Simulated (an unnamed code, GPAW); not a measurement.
# Polarisability and absorbance of two-dimensional TiTeO (model structure), part 2 of 2

Aim: how much light one layer of TiTeO (model structure) absorbs, and at which energies. The cell was made here by substitution or stacking, whether or not such a phase is known. The cell is first relaxed with the unnamed code.

GPAW 26.7.0; DFT, RPBE, plane-wave PAW (GPAW data sets), scalar-relativistic, RPA, optical limit.

So far: Set-up; Relaxation.

## Step 3: Ground state

The self-consistent density comes first; it also tells whether there is a gap, which decides the occupations and the need for a Drude term.

This step: DFT, RPBE, plane-wave PAW (GPAW data sets), scalar-relativistic, ground state (GPAW 26.7.0).

The cell differs from the one that the last finished run ended in (c 29.432 → 19.085 Å).

gs.py

```python
from ase import Atoms
from ase.dft.bandgap import bandgap
from gpaw import GPAW, PW, FermiDirac

atoms = Atoms(['Te', 'Ti', 'O'],
              cell=[[3.357869566804, -0.000000005894, 0.000000000000],
                    [-1.678934778297, 2.908000350394, 0.000000000000],
                    [0.000000000000, 0.000000000000, 19.084738450000]],
              scaled_positions=[[0.666666666667, 0.333333333333, 0.570419436900],
                                [1.000000000000, 0.000000000000, 0.463818572700],
                                [0.333333333333, 0.666666666667, 0.429580563100]],
              pbc=[True, True, False])
atoms.calc = GPAW(mode=PW(500), xc='RPBE', kpts={'size': (8, 8, 1), 'gamma': True},
                  occupations=FermiDirac(0.05), maxiter=150, txt='gs.txt')
print('energy (eV)', atoms.get_potential_energy())
print('Fermi level (eV)', atoms.calc.get_fermi_level())
print('valence electrons', atoms.calc.get_number_of_electrons())
print('gap (eV)', bandgap(atoms.calc, output=None)[0])
print('direct gap (eV)', bandgap(atoms.calc, direct=True, output=None)[0])
atoms.calc.write('gs.gpw')
```

On the command line:

```sh
$ OMP_NUM_THREADS=1 python gs.py
```

Numbers of over 12 decimals in the logs are rounded to 6 here.

Output:

```text
__  _  _
 | _ |_)|_||  |
 |__||  | ||/\| - 26.7.0

Versions:
  Python: 3.12.14
  ASE:    3.29.0
  Numpy:  2.5.5
  Scipy:  1.18.1
  Libxc:  7.0.0

Input parameters:
  mode=PW(ecut=500.0),
  kpts=MonkhorstPack(size=(8, 8, 1), gamma=True),
  maxiter=150,
  occupations=Occupations(name='fermi-dirac', width=0.05, fixmagmom=False),
  xc=XC(name='RPBE')

Diagonalizing LCAO Hamiltonian
Converting LCAO to pw mode

            Te

         O     Ti

Atoms  # Å, Bohr magnetons
|   | symbol |        x |         y |         z |    initial magnetic moments |
| 0 |     Te | 1.678935 |  0.969333 | 10.886306 | ( 0.0000,  0.0000,  0.0000) |
| 1 |     Ti | 3.357870 | -0.000000 |  8.851856 | ( 0.0000,  0.0000,  0.0000) |
| 2 |      O | 0.000000 |  1.938667 |  8.198433 | ( 0.0000,  0.0000,  0.0000) |

Unit cell  # Å
| periodic |         x |         y |         z |   lengths |     angles |
|      yes |  3.357870 | -0.000000 |  0.000000 |  3.357870 |  90.000000 |
|      yes | -1.678935 |  2.908000 |  0.000000 |  3.357870 |  90.000000 |
|       no |  0.000000 |  0.000000 | 19.084738 | 19.084738 | 120.000000 |

Number of symmetries: 6
Symmetry operations  # r_c * U_cc + t_c -> r_c
|   | kind |            matrix            |
| 0 |  σ   |  1, 1, 0,  0,-1, 0,  0, 0, 1 |
| 1 |  E   |  1, 0, 0,  0, 1, 0,  0, 0, 1 |
| 2 |  C3  |  0, 1, 0, -1,-1, 0,  0, 0, 1 |
| 3 |  σ   |  0,-1, 0, -1, 0, 0,  0, 0, 1 |
| 4 |  σ   | -1, 0, 0,  1, 1, 0,  0, 0, 1 |
| 5 |  C3  | -1,-1, 0,  1, 0, 0,  0, 0, 1 |

BZ-sampling:
  Number of BZ points: 64
  Number of IBZ points: 10

  Monkhorst-Pack size: [8, 8, 1]
  Monkhorst-Pack shift: [0.0625, 0.0625, 0.0]

K-points  # in reciprocal-cell coordinates
|   |                                coordinates |     weight |
| 0 | (  0.00000000,   0.00000000,   0.00000000) | 0.01562500 |
| 1 | (  0.12500000,   0.00000000,   0.00000000) | 0.09375000 |
| 2 | (  0.25000000,  -0.12500000,   0.00000000) | 0.09375000 |
| 3 | (  0.25000000,   0.00000000,   0.00000000) | 0.09375000 |
| 4 | (  0.37500000,  -0.12500000,   0.00000000) | 0.18750000 |
| 5 | (  0.37500000,   0.00000000,   0.00000000) | 0.09375000 |
| 6 | (  0.37500000,   0.37500000,   0.00000000) | 0.09375000 |
| 7 | (  0.50000000,   0.25000000,   0.00000000) | 0.09375000 |
| 8 | (  0.50000000,   0.37500000,   0.00000000) | 0.18750000 |
| 9 | (  0.50000000,   0.50000000,   0.00000000) | 0.04687500 |

Plane wave coefficients: 4764
Cutoff: 500.0 eV

Spin-components: 1 (collinear spins)
Bands:           19
Projectors:      16
Spin-degeneracy: 2
Datatype:        complex128

Parallelization:
  kpt:    1
  domain: 1
  band:   1

Density:
  Valence electrons: 24.0
  Components: 1
  Grid points: [ 18  18 100]
  Charge: 0.0  # |e|

Potential:
  Grid points: [ 18  18 100]

species:
  Te:
    name:    Tellurium
    id:
    Z:       52.0
    valence: 6
    core:    46
    charge:  0.0  # [|e|]
    compensation charges:
      type: gauss
      rc: 0.36  # [Å]
      lmax: 2
    cutoffs:
      filter: 2.09  # [Å]
      core: 3.17  # [Å]
    projectors
    | kind |    occ | energy [eV] | rcut [Å] |
    |   5s |  2.000 |     -15.026 |    1.180 |
    |   5p |  4.000 |      -5.917 |    1.196 |
    |    s |        |      12.185 |    1.180 |
    |    p |        |      21.294 |    1.196 |
    |    d |        |       0.000 |    1.238 |

    Using partial waves for Te as LCAO basis

  Ti:
    name:    Titanium
    id:
    Z:       22.0
    valence: 12
    core:    10
    charge:  0.0  # [|e|]
    compensation charges:
      type: gauss
      rc: 0.38  # [Å]
      lmax: 2
    cutoffs:
      filter: 2.23  # [Å]
      core: 1.02  # [Å]
    projectors
    | kind |    occ | energy [eV] | rcut [Å] |
    |   3s |  2.000 |     -62.726 |    1.270 |
    |   4s |  2.000 |      -4.420 |    1.270 |
    |   3p |  6.000 |     -38.898 |    1.058 |
    |   4p |  0.000 |      -1.472 |    1.058 |
    |   3d |  2.000 |      -4.207 |    1.058 |
    |    d |        |      23.004 |    1.058 |

    Using partial waves for Ti as LCAO basis

  O:
    name:    Oxygen
    id:
    Z:       8.0
    valence: 6
    core:    2
    charge:  0.0  # [|e|]
    compensation charges:
      type: gauss
      rc: 0.21  # [Å]
      lmax: 2
    cutoffs:
      filter: 1.17  # [Å]
      core: 0.83  # [Å]
    projectors
    | kind |    occ | energy [eV] | rcut [Å] |
    |   2s |  2.000 |     -24.041 |    0.688 |
    |   2p |  4.000 |      -8.984 |    0.598 |
    |    s |        |       3.170 |    0.688 |
    |    p |        |      18.228 |    0.598 |
    |    d |        |       0.000 |    0.619 |

    Using partial waves for O as LCAO basis

Reference energy: -210071.662459  # eV

eigensolver:
  PPCG
  Converge bands: occupied
  niter=2

density mixing:
  MSR1-Mixer
  Pratt-step length: 0.05
  Maximum mixing coefficient: 0.75
  Old densities: 10
  SVD Regularization: 0.005
  Good broyden scale: 1.0
  Trust region scale: 1.0
  Backstep threshold: 4.0
  History deletion threshold: 6.0
  Fourier metric: weight=20.0, sigma=0.015

occupation numbers:
  Fermi-Dirac:
    width: 0.0500  # eV

poisson solver:
  ecut: 4000.0  # eV

xc functional:
  name: RPBE with 2 nearest neighbor stencil

convergence criteria:
- Maximum [total energy] change in last 3 cyles: 0.0005 eV / valence electron
- Maximum integral of absolute [dens]ity change: 0.0001 electrons / valence electron
- Maximum integral of absolute [eigenst]ate change: 4e-08 eV^2 / valence electron
maximum number of iterations: 150

SCF iterations
|iter     |      energy | eigst |  dens |
|iter:   1||  -20.610593 | +0.04 |       |
|iter:   2||  -19.909074 | -1.62 | -0.95 |
|iter:   3||  -19.048986 | -0.86 | -1.01 |
|iter:   4||  -18.975035 | -1.45 | -1.15 |
|iter:   5||  -18.615990 | -1.81 | -1.24 |
|iter:   6||  -18.624426 | -2.42 | -1.67 |
|iter:   7||  -18.621931c| -3.16 | -2.20 |
|iter:   8||  -18.622461c| -3.84 | -2.77 |
|iter:   9||  -18.622307c| -4.58 | -3.07 |
|iter:  10||  -18.622305c| -5.17 | -3.49 |
|iter:  11||  -18.622310c| -5.79 | -4.04c|
|iter:  12||  -18.622310c| -6.20 | -4.77c|
|iter:  13||  -18.622310c| -6.69 | -5.27c|
|iter:  14||  -18.622310c| -7.06 | -5.80c|
|iter:  15||  -18.622310c| -7.45c| -6.28c|

Converged in 15 steps
Energy contributions relative to reference atoms: (reference = -210071.662459)

Energy contributions:
  Kinetic:          22.692682
  Coulomb:         -24.195423
  Zero:              0.169974
  External:          0.000000
  Xc:              -17.282904
  Entropy:          -0.013278
  Spinorbit:         0.000000
  ----------------------------
  Free energy:     -18.628949
  Extrapolated:    -18.622310

dipole moment: (19.273470, -11.127597, -0.029789)  # |e|*Ang

Fermi level: -0.275
Eigenvalues  # (at kpt = [0.000, 0.000, 0.000])
| band index |      eig [eV] | occ [0-2] |
|          0 |       -58.738 |     2.000 |
|        ... |               |           |
|          2 |       -34.886 |     2.000 |
|          3 |       -34.869 |     2.000 |
|          4 |       -19.954 |     2.000 |
|          5 |       -13.469 |     2.000 |
|          6 |        -6.092 |     2.000 |
|          7 |        -6.091 |     2.000 |
|          8 |        -5.979 |     2.000 |
|          9 |        -3.869 |     2.000 |
|         10 |        -0.137 |     0.120 |
|         11 |        -0.137 |     0.120 |
|         12 |         0.680 |     0.000 |
|         13 |         1.181 |     0.000 |
|         14 |         1.181 |     0.000 |
|         15 |         2.024 |     0.000 |
|         16 |         2.961 |     0.000 |
|         17 |         3.436 |     0.000 |
|         18 |         3.436 |     0.000 |

No gap
No difference between direct/indirect transitions
vacuum-level: 3.462  # V

--- standard output ---
energy (eV) -18.622310
Fermi level (eV) -0.274750
valence electrons 24.0
gap (eV) 0.0
direct gap (eV) 0.0
```

This run has no spin polarisation, although Ti can carry a moment.

This step gave:

| Item | Value |
| --- | --- |
| energy | -18.62 eV |
| Fermi energy | -0.2748 eV |
| electrons | 24 |

There are states at the Fermi level within the smearing, so the occupations stay smeared and the carriers get a Drude term.

## Step 4: Bands for the response

At the fixed density, many empty bands are solved on the mesh of the response, since the spectrum sums over them.

This step: DFT, RPBE, plane-wave PAW (GPAW data sets), scalar-relativistic, bands at fixed density (GPAW 26.7.0).

nscf.py

```python
from ase.dft.bandgap import bandgap
from gpaw import GPAW, FermiDirac

calc = GPAW('gs.gpw').fixed_density(kpts={'size': (30, 30, 1), 'gamma': True}, nbands=52, convergence={'bands': 46},
                                    occupations=FermiDirac(0.05), txt='nscf.txt')
print('gap (eV)', bandgap(calc, output=None)[0])
print('direct gap (eV)', bandgap(calc, direct=True, output=None)[0])
print('top band over the Fermi level (eV)', min(calc.get_eigenvalues(kpt=k)[45] for k in range(len(calc.get_ibz_k_points()))) - calc.get_fermi_level())
calc.write('full.gpw', mode='all')
```

On the command line:

```sh
$ OMP_NUM_THREADS=1 python nscf.py
```

Output:

```text
Diagonalizing LCAO Hamiltonian
Converting LCAO to pw mode
convergence criteria:
- Maximum integral of absolute [eigenst]ate change: 4e-08 eV^2 / valence electron
maximum number of iterations: 150

SCF iterations
|iter     |      energy | eigst |  dens |
|iter:   1||             | +3.46 |       |
|iter:   2||             | +2.06 |       |
|iter:   3||             | +1.14 |       |
|iter:   4||             | +0.06 |       |
|iter:   5||             | -0.95 |       |
|iter:   6||             | -1.85 |       |
|iter:   7||             | -2.68 |       |
|iter:   8||             | -3.45 |       |
|iter:   9||             | -4.16 |       |
|iter:  10||             | -4.75 |       |
|iter:  11||             | -5.36 |       |
|iter:  12||             | -5.95 |       |
|iter:  13||             | -6.57 |       |
|iter:  14||             | -7.19 |       |
|iter:  15||             | -7.74c|       |
SCF steps: 15
  __  _  _
 | _ |_)|_||  |
 |__||  | ||/\| - 26.7.0

Versions:
  Python: 3.12.14
  ASE:    3.29.0
  Numpy:  2.5.5
  Scipy:  1.18.1
  Libxc:  7.0.0

Input parameters:
  mode=PW(ecut=500.0),
  convergence={'bands': 46},
  gpts=array([ 18,  18, 100]),
  kpts=MonkhorstPack(size=(30, 30, 1), gamma=True),
  maxiter=150,
  nbands=52,
  occupations=Occupations(name='fermi-dirac', width=0.05, fixmagmom=False),
  parallel={},
  xc=XC(name='RPBE')

--- standard output ---
gap (eV) 0.0
direct gap (eV) 0.0
top band over the Fermi level (eV) 16.587578
```

## Step 5: Dielectric function, RPA

Local fields let the induced charge screen the field inside the cell, which as a rule lowers ε, most along directions where the density is uneven.

This step: DFT, RPBE, plane-wave PAW (GPAW data sets), scalar-relativistic, RPA, optical limit (GPAW 26.7.0).

df.py

```python
from gpaw.response.df import DielectricFunction

df = DielectricFunction('full.gpw', frequencies={'type': 'nonlinear', 'domega0': 0.03, 'omega2': 8},
                        ecut=30,
                        eta=0.2,
                        nbands=46,
                        truncation='2D',
                        rate=0.03,
                        txt='df.txt')
for direction in ['x', 'z']:
    df.get_polarizability(xc='RPA', direction=direction, filename=f'df_{direction}.csv')
```

On the command line:

```sh
$ OMP_NUM_THREADS=1 python df.py
```

Output:

```text
Using integrator: PointIntegrator
NonLinearFrequencyDescriptor(from 0.000 to 78.754 eV, 518 points)
Nonperiodic BCs:  [False False  True]
Using integrator: PointIntegrator
NonLinearFrequencyDescriptor(from 0.000 to 78.754 eV, 518 points)
Nonperiodic BCs:  [False False  True]
Using integrator: PointIntegrator

Calculating chi0 body with:
    Ground state adapter containing:
    Number of spins: 1
    Number of kpoints: 900
    Number of irreducible kpoints: 91
    Number of completely occupied states: 10
    Number of partially occupied states: 14

    Linear response parametrization:
    q_c: [0.0, 0.0, 0.0]
    Number of frequency points: 518
    Planewave cutoff: 30.0
    Number of bands: 46
    Number of planewaves: 83
    Broadening (eta): 0.2

Integrating chi0 body.

Symmetries of q_c:
    Direct symmetries (Uq -> q): 6
    Indirect symmetries (TUq -> q): 6
In total 12 allowed symmetries.

91 groups of equivalent kpoints. 89.888889% reduction.

Integral kind: spectral function

Calculating chi0 optical extensions with:
    Ground state adapter containing:
    Number of spins: 1
    Number of kpoints: 900
    Number of irreducible kpoints: 91
    Number of completely occupied states: 10
    Number of partially occupied states: 14

    Linear response parametrization:
    Number of frequency points: 518
    Planewave cutoff: 30.0
    Number of bands: 46
    Number of planewaves: 83
    Broadening (eta): 0.2
Integrating chi0 head and wings.

Symmetries of q_c:
    Direct symmetries (Uq -> q): 6
    Indirect symmetries (TUq -> q): 6
In total 12 allowed symmetries.

91 groups of equivalent kpoints. 89.888889% reduction.

Integral kind: spectral function wings

Calculating drude chi0 with:
    Number of frequency points:518
    Plasma frequency decay rate: 0.03 eV

    Ground state adapter containing:
    Number of spins: 1
    Number of kpoints: 900
    Number of irreducible kpoints: 91
    Number of completely occupied states: 10
    Number of partially occupied states: 14

Symmetries of q_c:
    Direct symmetries (Uq -> q): 6
    Indirect symmetries (TUq -> q): 6
In total 12 allowed symmetries.

91 groups of equivalent kpoints. 89.888889% reduction.

Integral kind: intraband
Plasma frequency:
[[1.01-0.j 0.  +0.j 0.  -0.j]
 [0.  +0.j 1.01-0.j 0.  -0.j]
 [0.  -0.j 0.  +0.j 0.01-0.j]]
```

Numbers from this step:

| Item | Value |
| --- | --- |
| strongest absorbance peak | 7.660 eV |
| peak absorbance | 13.44 % |

Some rows of df_x.csv (energy; Re and Im without local fields; Re and Im with them):

```text
0.000000, 1743.148225, -0.000000, 1743.041916, -0.000000
0.460735, 9.081780, 6.160273, 8.995302, 6.179007
0.943989, 4.573371, 12.241450, 4.420066, 12.376987
1.451455, 4.385675, 7.947448, 4.059015, 7.914743
1.984998, -0.662116, 8.791402, -0.835768, 8.768732
2.546682, 0.260981, 4.541771, -0.059771, 4.385906
3.138794, -0.241632, 4.232250, -0.316521, 4.022600
3.763875, -0.755477, 3.707777, -0.783447, 3.577189
4.424758, 0.499402, 2.770872, 0.382147, 2.590796
5.124608, -0.358526, 3.009844, -0.329254, 2.822502
5.866977, -0.468242, 2.001341, -0.406987, 1.982566
6.655862, 0.462691, 2.207903, 0.323049, 2.170288
7.495775, -0.566708, 3.478052, -0.480924, 3.222560
8.391833, -1.741615, 1.947497, -1.667863, 1.864183
9.349861, -1.269049, 1.096829, -1.179592, 1.047805
10.376517, -0.972792, 0.822856, -0.914924, 0.772532
11.479449, -0.860821, 0.761929, -0.784375, 0.698792
12.667487, -0.756643, 0.532376, -0.670662, 0.499929
13.950874, -0.675558, 0.474760, -0.559200, 0.461615
15.341572, -0.589315, 0.351483, -0.520694, 0.408435
```

The absorbance of the free sheet, E ∥ x has structure finer than the step of the table below, so its rows give means over 1 eV, whole bins alone (the curve runs from 0.305 to 16.5 eV). Peaks (eV: height): 1.8: 10.7, 3.6: 8.35, 4.7: 8.61, 7.7: 13.4.

Table of absorbance of the free sheet, E ∥ x by photon energy; means over each step:

```csv
photon energy (eV),"absorbance of the free sheet, E ∥ x (%)"
1,5.89
2,8.64
3,7.54
4,7.04
5,8.22
6,6.98
7,10.5
8,11.5
9,6.73
10,5.21
11,4.83
12,4.44
13,3.91
14,3.87
15,3.89
16,3.47
```

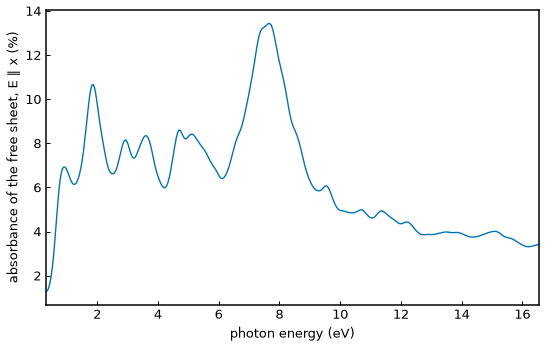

Absorbance of the free sheet, E ∥ x against photon energy.

The Im polarisability per area has structure finer than the step of the table below, so its rows give means over 1 eV, whole bins alone (the curve runs from 0.305 to 16.5 eV). Peaks (eV: height): E ∥ x 0.8: 13.7, 1.8: 10.3; E ∥ z 11.4: 0.249.

The Im polarisability per area by photon energy; means over each step:

```csv
photon energy (eV),E ∥ x (Å),E ∥ z (Å)
1,10.2,0.00107
2,7.71,0.00276
3,4.30,0.00639
4,3.02,0.00746
5,2.83,0.0143
6,1.97,0.0419
7,2.63,0.0611
8,2.59,0.119
9,1.27,0.125
10,0.867,0.158
11,0.726,0.211
12,0.610,0.202
13,0.492,0.176
14,0.453,0.227
15,0.425,0.246
16,0.353,0.273
```

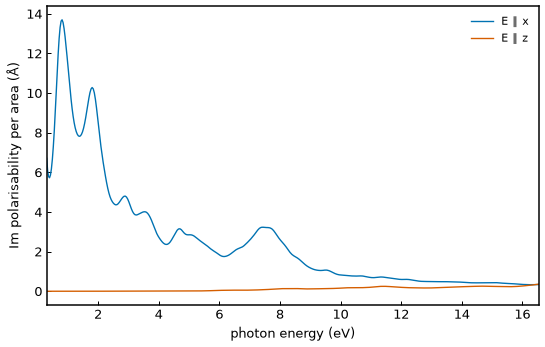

Im polarisability per area against photon energy.

The Re polarisability per area by photon energy:

```csv
photon energy (eV),E ∥ x (Å),E ∥ z (Å)
1,3.63,0.346
2,-0.941,0.351
3,-0.275,0.358
4,-0.651,0.370
5,-0.212,0.391
6,-0.296,0.418
7,0.393,0.430
8,-1.54,0.441
9,-1.44,0.420
10,-1.04,0.447
11,-0.820,0.446
12,-0.728,0.355
13,-0.616,0.417
14,-0.558,0.444
15,-0.502,0.427
16,-0.494,0.521
```

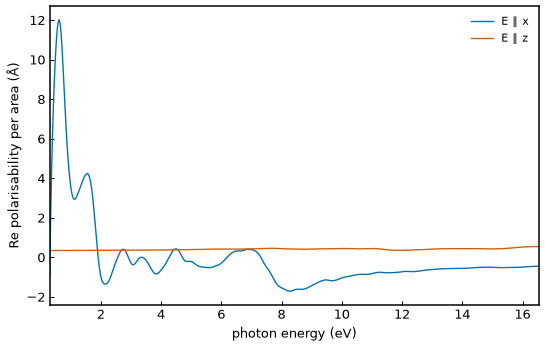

Re polarisability per area against photon energy.

## Step 6: Results

* strongest absorbance peak: 7.66 eV
* peak absorbance: 13.4 %

What this shows: At this level (RPBE, RPA) the TiTeO sheet is metallic or nearly so and absorbs 7.6 % of green light at normal incidence. In the base run the highest peak of the absorbance, the carriers’ rise at the lowest energies apart, is 13.4 % of normally incident light, at 7.66 eV (E ∥ x, up to 17 eV). The carriers' damping of 0.03 eV is typed, not computed; it shapes the response at the lowest energies. The run has no spin polarisation; magnetic order or correlation, untested here, could change the spectrum. Spin-orbit coupling is left out although heavy atoms are present. The sum runs over mesh points, so small or evenly spaced maxima can still be ripples of the mesh. The curves end at 17 eV, about where the summed bands run out. GPAW gives the polarisability directly, with the Coulomb interaction cut off across the sheet. In this version of GPAW the matrix elements of the optical limit are incomplete, which can lower ε − 1 by up to a tenth where first-row anions or d states rule, and shift it by more in d metals. GPAW's carrier term has the form −ωp²/(ω + i·rate)², which damps like twice the rate and fails at low energy, so the curves leave the lowest energies out.

[Machine, clock and banner lines and Python warnings are left out of the logs.]

[Logs are printed without paths, hosts, clocks, repeated set-up lines and the standing remarks that a program may print on its own settings, such as how far it seeks lower states.]

[Hosts, paths, dates, database ids (printed as entryN), source tags and the programs' standing remarks are cut or masked in the printed files.]
